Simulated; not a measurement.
## Run report: Sc$_{6}$WO$_{12}$, geometry relaxation (part 1 of 3)

- system: Sc$_{6}$WO$_{12}$ (R-3, 19 atoms in the cell)
- method: DFT, PBE, plane-wave PAW, default files, scalar-relativistic, no spin polarisation

The structure derives from an entry of the Crystallography Open Database. It belongs to a series of runs on one base structure; here: ions relaxed at fixed cell.

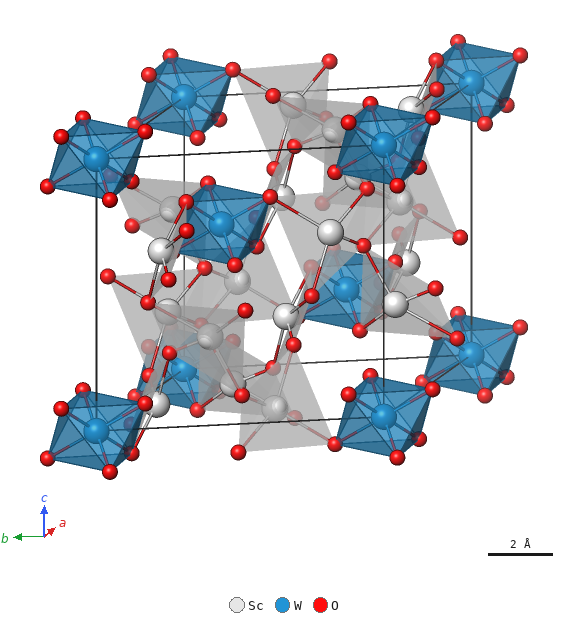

The starting structure (polyhedral view of the cell 3 times as large as that of the calculation, set on its symmetry axes, seen at an oblique angle; polyhedra are completed across the faces of the cell). An atom can appear more than once, as a periodic image.

## Summary

| quantity | value |
| --- | --- |
| outcome | converged |
| space group (tolerance 0.01 Å) | R-3 (148) |
| electrons treated | 152 |
| free energy | −30041.3474 eV |
| Fermi energy | 10.281 eV |
| gap on the k-point mesh | 3.21 eV |
| pressure | −1.01 GPa |
| final volume | 221.22 Å³ |
| field gradient V_zz (10²¹ V/m²) | Sc −5.23, Sc −5.23, Sc −5.23, Sc −5.23, Sc −5.23, Sc −5.23, W 11.17, O −1.01 (the first 8 of 19 sites) |
| largest force (length of the vector) at the end | 0.012 eV/Å |
| final cell | a = 6.132 Å, b = 6.132 Å, c = 6.132 Å, α = 98.93°, β = 98.93°, γ = 98.93° |
| hardware | 2 threads of Intel Xeon @ 2.50GHz (Skylake/Cascade Lake), 189 GiB of memory available, shared host |
| wall time | 5 min (CPU time 9.5 min) |
| peak memory | 0.83 GiB |

The source structure is a doubtful database entry. The program warns: the field gradients leave out spin–orbit coupling; the SCF threshold is looser than advised for the printed stress. Spin–orbit coupling is left out, which matters for W.

## Input file
```yaml
crystal:
  lattice:
    - [4.6605190348, 2.6907519193, 2.9401146974]
    - [-4.6605190348, 2.6907519193, 2.9401146974]
    - [0.0, -5.3815038386, 2.9401146974]
  atoms:
    - { symbol: Sc, position: [0.144, 0.321, 0.609] }
    - { symbol: Sc, position: [0.609, 0.144, 0.321] }
    - { symbol: Sc, position: [0.321, 0.609, 0.144] }
    - { symbol: Sc, position: [0.856, 0.679, 0.391] }
    - { symbol: Sc, position: [0.391, 0.856, 0.679] }
    - { symbol: Sc, position: [0.679, 0.391, 0.856] }
    - { symbol: W, position: [0.0, 0.0, 0.0] }
    - { symbol: O, position: [0.021, 0.004, 0.308] }
    - { symbol: O, position: [0.308, 0.021, 0.004] }
    - { symbol: O, position: [0.004, 0.308, 0.021] }
    - { symbol: O, position: [0.979, 0.996, 0.692] }
    - { symbol: O, position: [0.692, 0.979, 0.996] }
    - { symbol: O, position: [0.996, 0.692, 0.979] }
    - { symbol: O, position: [0.44, 0.411, 0.862] }
    - { symbol: O, position: [0.862, 0.44, 0.411] }
    - { symbol: O, position: [0.411, 0.862, 0.44] }
    - { symbol: O, position: [0.56, 0.589, 0.138] }
    - { symbol: O, position: [0.138, 0.56, 0.589] }
    - { symbol: O, position: [0.589, 0.138, 0.56] }
kpoints:
  mp_grid: { grid: [4, 4, 4] }
scf:
  occupations: { method: fermi_dirac, width: 0.02 }
hamiltonian:
  xc: pbe
  pseudopotentials: { kind: paw }
output:
  forces: true
  stress: true
  populations: true
  efg:
    quadrupole_moments_barn: { Sc: -0.22, O: -0.02558 }
    contact_densities: true
  write_density: true
  write_potential: true
  elf: true
  volumetric_format: npy
relax:
  f_tol: 0.02
  max_steps: 60
```

Command:
```bash
dft run input.yaml --threads 2 --pin off --max-ram 5120MiB --backend cpu --events-out ev --progress --plain --runs-dir out
```

## What the program printed
```
Warning: output.stress: scf.convergence.dr2_threshold = 1e-7 eV (the SCF's general default) is looser than the 1.9e-9 eV advised for a printed stress (1e-10 eV for each atom of the cell: 19). What an SCF threshold leaves in a stress goes as its square root, and in the free energy as the threshold itself, and one threshold admits the most on a small cell: of the crystals measured, under no hybrid functional and no lock of the moments, on runs that ended without the residual-converged pass, on stresses that held no estimate of that error, the worst erred by over 100 MPa in a component at 1e-7 eV an atom and by under 5 at 1e-10. Every solve of this run answers to scf.convergence.dr2_threshold, and the tensor of one is reported: a single SCF on the reported geometry and on this run's grids (its basis.xc_grid and basis.ecutrho_ratio typed), with scf.convergence.dr2_threshold at 1.9e-9 eV or tighter, prints it and tightens no other solve. Else set scf.convergence.dr2_threshold to 1.9e-9 eV or tighter. The threshold is an SCF's pass mark: one that does not reach it within its budget of iterations ends unconverged, or closes short of it on a stop that the run arms, and scf.convergence.dr2_threshold's page says what that costs each kind of run
W: output.efg is read without spin–orbit coupling, which moves field gradients at and beside such atoms by some per cent and up to a factor of two; PAW files take it under magnetization.noncollinear and magnetization.spin_orbit
Engine: dft, x86_64-unknown-linux-gnu
Pseudopotentials: kind: paw
Pseudopotential: Sc, paw, valence charge 11, recommended cutoff 420 eV (normal), Sc.paw
Pseudopotential: W, paw, valence charge 14, recommended cutoff 420 eV (normal), W.paw
Pseudopotential: O, paw, valence charge 6, recommended cutoff 420 eV (normal), O.paw
Functional definition: PBE
  parameter kappa = 0.804
  parameter beta = 0.06672455060314922
  exchange = pbe_x(kappa = kappa, mu = beta*pi^2/3)
  correlation = pbe_c(beta = beta)
Crystal: 19 atoms, lattice volume = 221.220 Å³
Basis set: ecut = 420 eV, 4341 PW (Γ), exchange–correlation on 90×90×90 points (8 copies of the dense FFT grid, shifted against one another)
Bands: 95, of which v1, the nominal top of the filled ones, is band 76 counted from 1 (75 counted from 0)
Symmetry: 6 space group operations
Space group: R-3 (ITA 148), of the structure as read, at distance tolerance 6.0e-5 Å
k-points: 14 of 64
Non-local potential: Sc, projectors of the file, l = 0: 3, l = 1: 2, l = 2: 3, l = 3: 1
Non-local potential: W, projectors of the file, l = 0: 3, l = 1: 2, l = 2: 2, l = 3: 1
Non-local potential: O, projectors of the file, l = 0: 2, l = 1: 2, l = 2: 1
PAW form: soft (Blöchl's): semilocal exchange-correlation on the pseudo side does not see the compensation charge
PAW one-centre angular grid: Sc, 590 points (default); XC on 64 Gauss nodes
PAW one-centre angular grid: W, 590 points (default); XC on 64 Gauss nodes
PAW one-centre angular grid: O, 110 points (default); XC on 64 Gauss nodes
Initial density: superposition of atomic densities (neutral atoms: chi_scale 0, normalization atom), corrected by the library's trained network
Initial wavefunctions: pseudopotential atomic-orbital guess
Functional: x = pbe(κ = 0.804, μ = 0.2195149727645171), c = pbe(β = 0.06672455060314922)
SCF iter   1: F=—  HF=-30007.712131 eV  |F-HF|=—  |Δ(HF+E_count)|=         —  Δρ=1.48e-2  dr2=4.63e-1  ethr=1.77e-3  ⟨swp⟩=5.2  Hψ=4609  notcnv=0  defer=63
preconditioner: auto → Resta (q_TF=auto, 2.563 Å⁻¹)  ε∞=4.1  [insulator: Δε(μ)=1.268 eV  Ē_g=16.364 eV  σ=0.020 eV  W_gap=1.00  n_scr=74 (ndim 8)  ℏωp=28.7 eV  f_vac=0.005  D(μ)=0.00/eV (n_scr^D=0)  ε∞_Penn≈4.1]
SCF iter   2: F=—  HF=-30007.650776 eV  |F-HF|=—  |Δ(HF+E_count)|=   6.14e-2  Δρ=7.19e-3  dr2=1.26e-1  ethr=3.05e-4  ⟨swp⟩=2.0  Hψ=2073  notcnv=0  defer=190
SCF iter   3: F=—  HF=-30007.653187 eV  |F-HF|=—  |Δ(HF+E_count)|=   2.41e-3  Δρ=3.90e-3  dr2=5.05e-2  ethr=8.31e-5  ⟨swp⟩=2.1  Hψ=1721  notcnv=0  defer=190
SCF iter   4: F=—  HF=-30007.652960 eV  |F-HF|=—  |Δ(HF+E_count)|=   2.27e-4  Δρ=1.16e-3  dr2=5.47e-3  ethr=3.32e-5  ⟨swp⟩=2.0  Hψ=1720  notcnv=0  defer=190
SCF iter   5: F=—  HF=-30007.655077 eV  |F-HF|=—  |Δ(HF+E_count)|=   2.12e-3  Δρ=4.07e-4  dr2=4.13e-4  ethr=3.60e-6  ⟨swp⟩=2.0  Hψ=1907  notcnv=0  defer=190
SCF iter   6: F=—  HF=-30007.655474 eV  |F-HF|=—  |Δ(HF+E_count)|=   3.97e-4  Δρ=9.72e-5  dr2=2.26e-5  ethr=2.72e-7  ⟨swp⟩=2.0  Hψ=1911  notcnv=0  defer=190
SCF iter   7: F=-30007.655501 eV  HF=-30007.655501 eV  |F-HF|=4.78e-8  |Δ(HF+E_count)|=   2.72e-5  Δρ=4.27e-5  dr2=3.51e-6  ethr=6.58e-9  ⟨swp⟩=11.0  Hψ=11033  notcnv=0
SCF 1 converged in 7 iterations: F = -30007.655501 eV  dr2 = 3.51e-6
  greatest PAW one-centre occupation: 1.000 electrons in one spin orbital (limit 2), on the W atom at site 6 (counted from 0), in its partial waves of l = 0
relax step   1: F+E_penalty+E_count = -30007.65550116 eV  Δ(F+E_penalty+E_count) = +0.000e0 eV  max|allowed force component| = 1.637e1 eV/Å  Δτ_max = 0.0000 Å  (7 SCF iters, dr2 threshold 1.00e-5 eV, accepted)
Initial density: handed on by an earlier stage of this run
Initial wavefunctions: those handed on with the density
iter 1 solved again at ethr=1.25e-3 eV; its pass at ethr=3.10e-3 eV (dr2=1.90e0 eV) is discarded
SCF iter   1: F=—  HF=-30024.549444 eV  |F-HF|=—  |Δ(HF+E_count)|=         —  Δρ=3.69e-2  dr2=1.91e0  ethr=1.25e-3  ⟨swp⟩=1.0  Hψ=5842  notcnv=0  defer=148
preconditioner: auto → Resta (q_TF=auto, 2.563 Å⁻¹)  ε∞=4.2  [insulator: Δε(μ)=1.881 eV  Ē_g=16.117 eV  σ=0.020 eV  W_gap=1.00  n_scr=74 (ndim 8)  ℏωp=28.7 eV  f_vac=0.048  D(μ)=0.00/eV (n_scr^D=0)  ε∞_Penn≈4.2]
SCF iter   2: F=—  HF=-30024.143153 eV  |F-HF|=—  |Δ(HF+E_count)|=   4.06e-1  Δρ=1.69e-2  dr2=4.03e-1  ethr=1.25e-3  ⟨swp⟩=2.0  Hψ=1826  notcnv=0  defer=148
SCF iter   3: F=—  HF=-30024.101622 eV  |F-HF|=—  |Δ(HF+E_count)|=   4.15e-2  Δρ=6.96e-3  dr2=8.49e-2  ethr=2.65e-4  ⟨swp⟩=2.4  Hψ=2118  notcnv=0  defer=181
SCF iter   4: F=—  HF=-30024.090005 eV  |F-HF|=—  |Δ(HF+E_count)|=   1.16e-2  Δρ=1.91e-3  dr2=8.62e-3  ethr=5.58e-5  ⟨swp⟩=2.1  Hψ=2247  notcnv=0  defer=203
SCF iter   5: F=—  HF=-30024.091143 eV  |F-HF|=—  |Δ(HF+E_count)|=   1.14e-3  Δρ=6.46e-4  dr2=1.12e-3  ethr=5.67e-6  ⟨swp⟩=2.0  Hψ=1689  notcnv=0  defer=203
SCF iter   6: F=—  HF=-30024.091460 eV  |F-HF|=—  |Δ(HF+E_count)|=   3.18e-4  Δρ=5.05e-4  dr2=5.76e-4  ethr=7.38e-7  ⟨swp⟩=2.0  Hψ=1715  notcnv=0  defer=203
SCF iter   7: F=-30024.091485 eV  HF=-30024.091456 eV  |F-HF|=2.82e-5  |Δ(HF+E_count)|=   4.03e-6  Δρ=9.39e-5  dr2=2.43e-5  ethr=6.58e-8  ⟨swp⟩=9.1  Hψ=10262  notcnv=0
SCF 2 converged in 7 iterations: F = -30024.091485 eV  dr2 = 2.43e-5
[... from here on the iterations of each SCF are left out, up to the last one ...]
relax step   2: F+E_penalty+E_count = -30024.09148454 eV  Δ(F+E_penalty+E_count) = -1.644e1 eV  max|allowed force component| = 5.882e0 eV/Å  Δτ_max = 0.1880 Å  (7 SCF iters, dr2 threshold 1.00e-4 eV, accepted)
preconditioner: auto → Resta (q_TF=auto, 2.563 Å⁻¹)  ε∞=4.2  [insulator: Δε(μ)=1.870 eV  Ē_g=16.076 eV  σ=0.020 eV  W_gap=1.00  n_scr=74 (ndim 8)  ℏωp=28.7 eV  f_vac=0.039  D(μ)=0.00/eV (n_scr^D=0)  ε∞_Penn≈4.2]
SCF 3 converged in 7 iterations: F = -30029.471257 eV  dr2 = 1.14e-5
relax step   3: F+E_penalty+E_count = -30029.47125695 eV  Δ(F+E_penalty+E_count) = -5.380e0 eV  max|allowed force component| = 3.129e0 eV/Å  Δτ_max = 0.1947 Å  (7 SCF iters, dr2 threshold 1.00e-4 eV, accepted)
preconditioner: auto → Resta (q_TF=auto, 2.563 Å⁻¹)  ε∞=4.2  [insulator: Δε(μ)=2.156 eV  Ē_g=16.077 eV  σ=0.020 eV  W_gap=1.00  n_scr=74 (ndim 8)  ℏωp=28.7 eV  f_vac=0.052  D(μ)=0.00/eV (n_scr^D=0)  ε∞_Penn≈4.2]
SCF 4 converged in 7 iterations: F = -30031.903010 eV  dr2 = 5.90e-6
relax step   4: F+E_penalty+E_count = -30031.90300962 eV  Δ(F+E_penalty+E_count) = -2.432e0 eV  max|allowed force component| = 8.183e-1 eV/Å  Δτ_max = 0.1954 Å  (7 SCF iters, dr2 threshold 1.00e-4 eV, accepted)
preconditioner: auto → Resta (q_TF=auto, 2.563 Å⁻¹)  ε∞=4.2  [insulator: Δε(μ)=1.764 eV  Ē_g=16.070 eV  σ=0.020 eV  W_gap=1.00  n_scr=74 (ndim 8)  ℏωp=28.7 eV  f_vac=0.048  D(μ)=0.00/eV (n_scr^D=0)  ε∞_Penn≈4.2]
SCF 5 converged in 6 iterations: F = -30033.214692 eV  dr2 = 2.71e-5
relax step   5: F+E_penalty+E_count = -30033.21469171 eV  Δ(F+E_penalty+E_count) = -1.312e0 eV  max|allowed force component| = 9.762e-1 eV/Å  Δτ_max = 0.2000 Å  (6 SCF iters, dr2 threshold 4.58e-5 eV, accepted)
preconditioner: auto → Resta (q_TF=auto, 2.563 Å⁻¹)  ε∞=4.2  [insulator: Δε(μ)=2.278 eV  Ē_g=16.149 eV  σ=0.020 eV  W_gap=1.00  n_scr=74 (ndim 8)  ℏωp=28.7 eV  f_vac=0.036  D(μ)=0.00/eV (n_scr^D=0)  ε∞_Penn≈4.2]
SCF 6 converged in 7 iterations: F = -30035.137400 eV  dr2 = 5.41e-6
relax step   6: F+E_penalty+E_count = -30035.13740034 eV  Δ(F+E_penalty+E_count) = -1.923e0 eV  max|allowed force component| = 1.255e0 eV/Å  Δτ_max = 0.1950 Å  (7 SCF iters, dr2 threshold 6.52e-5 eV, accepted)
preconditioner: auto → Resta (q_TF=auto, 2.563 Å⁻¹)  ε∞=4.1  [insulator: Δε(μ)=2.888 eV  Ē_g=16.167 eV  σ=0.020 eV  W_gap=1.00  n_scr=74 (ndim 8)  ℏωp=28.7 eV  f_vac=0.030  D(μ)=0.00/eV (n_scr^D=0)  ε∞_Penn≈4.1]
SCF 7 converged in 7 iterations: F = -30037.484691 eV  dr2 = 7.16e-6
relax step   7: F+E_penalty+E_count = -30037.48469055 eV  Δ(F+E_penalty+E_count) = -2.347e0 eV  max|allowed force component| = 1.366e0 eV/Å  Δτ_max = 0.1952 Å  (7 SCF iters, dr2 threshold 1.00e-4 eV, accepted)
preconditioner: auto → Resta (q_TF=auto, 2.563 Å⁻¹)  ε∞=4.2  [insulator: Δε(μ)=3.145 eV  Ē_g=16.142 eV  σ=0.020 eV  W_gap=1.00  n_scr=74 (ndim 8)  ℏωp=28.7 eV  f_vac=0.030  D(μ)=0.00/eV (n_scr^D=0)  ε∞_Penn≈4.2]
SCF 8 converged in 7 iterations: F = -30039.532122 eV  dr2 = 8.80e-6
relax step   8: F+E_penalty+E_count = -30039.53212211 eV  Δ(F+E_penalty+E_count) = -2.047e0 eV  max|allowed force component| = 8.160e-1 eV/Å  Δτ_max = 0.1917 Å  (7 SCF iters, dr2 threshold 1.00e-4 eV, accepted)
preconditioner: auto → Resta (q_TF=auto, 2.563 Å⁻¹)  ε∞=4.1  [insulator: Δε(μ)=3.235 eV  Ē_g=16.166 eV  σ=0.020 eV  W_gap=1.00  n_scr=74 (ndim 8)  ℏωp=28.7 eV  f_vac=0.029  D(μ)=0.00/eV (n_scr^D=0)  ε∞_Penn≈4.1]
SCF 9 converged in 7 iterations: F = -30040.924683 eV  dr2 = 4.12e-6
  Residual-converged pass: ⟨swp⟩=1.0  Hψ=1386  notcnv=0  max |occ|·‖R‖ = 7.0e-9 eV (tolerance 1.0e-8 eV)  dr2=4.12e-6  dr2_onsite=2.48e-7  max |Δocc| = 0.0e0
relax step   9: F+E_penalty+E_count = -30040.92468332 eV  Δ(F+E_penalty+E_count) = -1.393e0 eV  max|allowed force component| = 4.507e-1 eV/Å  Δτ_max = 0.2000 Å  (7 SCF iters, dr2 threshold 1.00e-4 eV, accepted)
preconditioner: auto → Resta (q_TF=auto, 2.563 Å⁻¹)  ε∞=4.1  [insulator: Δε(μ)=3.200 eV  Ē_g=16.206 eV  σ=0.020 eV  W_gap=1.00  n_scr=74 (ndim 8)  ℏωp=28.7 eV  f_vac=0.023  D(μ)=0.00/eV (n_scr^D=0)  ε∞_Penn≈4.1]
SCF 10 converged in 7 iterations: F = -30041.005324 eV  dr2 = 7.03e-6
relax step  10: F+E_penalty+E_count = -30041.00532414 eV  Δ(F+E_penalty+E_count) = -8.064e-2 eV  max|allowed force component| = 1.038e0 eV/Å  Δτ_max = 0.1717 Å  (7 SCF iters, dr2 threshold 6.20e-5 eV, accepted)
preconditioner: auto → Resta (q_TF=auto, 2.563 Å⁻¹)  ε∞=4.1  [insulator: Δε(μ)=3.125 eV  Ē_g=16.246 eV  σ=0.020 eV  W_gap=1.00  n_scr=74 (ndim 8)  ℏωp=28.7 eV  f_vac=0.026  D(μ)=0.00/eV (n_scr^D=0)  ε∞_Penn≈4.1]
SCF 11 converged in 6 iterations: F = -30041.298018 eV  dr2 = 9.88e-6
relax step  11: F+E_penalty+E_count = -30041.29801841 eV  Δ(F+E_penalty+E_count) = -2.927e-1 eV  max|allowed force component| = 2.828e-1 eV/Å  Δτ_max = 0.1049 Å  (6 SCF iters, dr2 threshold 1.00e-4 eV, accepted)
preconditioner: auto → Resta (q_TF=auto, 2.563 Å⁻¹)  ε∞=4.1  [insulator: Δε(μ)=3.205 eV  Ē_g=16.238 eV  σ=0.020 eV  W_gap=1.00  n_scr=74 (ndim 8)  ℏωp=28.7 eV  f_vac=0.025  D(μ)=0.00/eV (n_scr^D=0)  ε∞_Penn≈4.1]
SCF 12 converged in 6 iterations: F = -30041.342383 eV  dr2 = 1.14e-6
relax step  12: F+E_penalty+E_count = -30041.34238309 eV  Δ(F+E_penalty+E_count) = -4.436e-2 eV  max|allowed force component| = 7.217e-2 eV/Å  Δτ_max = 0.0445 Å  (6 SCF iters, dr2 threshold 5.94e-6 eV, accepted)
preconditioner: auto → Resta (q_TF=auto, 2.563 Å⁻¹)  ε∞=4.1  [insulator: Δε(μ)=3.196 eV  Ē_g=16.227 eV  σ=0.020 eV  W_gap=1.00  n_scr=74 (ndim 8)  ℏωp=28.7 eV  f_vac=0.025  D(μ)=0.00/eV (n_scr^D=0)  ε∞_Penn≈4.1]
SCF 13 converged in 8 iterations: F = -30041.346112 eV  dr2 = 5.01e-9
relax step  13: F+E_penalty+E_count = -30041.34611245 eV  Δ(F+E_penalty+E_count) = -3.729e-3 eV  max|allowed force component| = 5.861e-2 eV/Å  Δτ_max = 0.0165 Å  (8 SCF iters, accepted)
SCF iter   1: F=—  HF=-30041.347767 eV  |F-HF|=—  |Δ(HF+E_count)|=         —  Δρ=5.79e-4  dr2=5.96e-4  ethr=2.13e-6  ⟨swp⟩=2.1  Hψ=2400  notcnv=0  defer=191
preconditioner: auto → Resta (q_TF=auto, 2.563 Å⁻¹)  ε∞=4.1  [insulator: Δε(μ)=3.213 eV  Ē_g=16.234 eV  σ=0.020 eV  W_gap=1.00  n_scr=74 (ndim 8)  ℏωp=28.7 eV  f_vac=0.025  D(μ)=0.00/eV (n_scr^D=0)  ε∞_Penn≈4.1]
SCF iter   2: F=—  HF=-30041.347636 eV  |F-HF|=—  |Δ(HF+E_count)|=   1.32e-4  Δρ=2.66e-4  dr2=9.50e-5  ethr=3.92e-7  ⟨swp⟩=2.7  Hψ=2107  notcnv=0  defer=191
SCF iter   3: F=—  HF=-30041.347358 eV  |F-HF|=—  |Δ(HF+E_count)|=   2.77e-4  Δρ=1.23e-4  dr2=2.40e-5  ethr=6.25e-8  ⟨swp⟩=2.0  Hψ=2038  notcnv=0  defer=191
SCF iter   4: F=—  HF=-30041.347355 eV  |F-HF|=—  |Δ(HF+E_count)|=   2.78e-6  Δρ=3.47e-5  dr2=2.17e-6  ethr=1.58e-8  ⟨swp⟩=2.0  Hψ=1746  notcnv=0  defer=191
SCF iter   5: F=—  HF=-30041.347356 eV  |F-HF|=—  |Δ(HF+E_count)|=   3.27e-7  Δρ=8.51e-6  dr2=2.52e-7  ethr=1.43e-9  ⟨swp⟩=2.0  Hψ=1622  notcnv=0  defer=191
SCF iter   6: F=-30041.347356 eV  HF=-30041.347356 eV  |F-HF|=4.10e-8  |Δ(HF+E_count)|=   1.01e-7  Δρ=5.80e-6  dr2=8.61e-8  ethr=6.58e-11  ⟨swp⟩=8.8  Hψ=7775  notcnv=0
SCF 14 converged in 6 iterations: F = -30041.347356 eV  dr2 = 8.61e-8
relax step  14: F+E_penalty+E_count = -30041.34735583 eV  Δ(F+E_penalty+E_count) = -1.243e-3 eV  max|allowed force component| = 1.027e-2 eV/Å  Δτ_max = 0.0039 Å  (6 SCF iters, accepted)
```
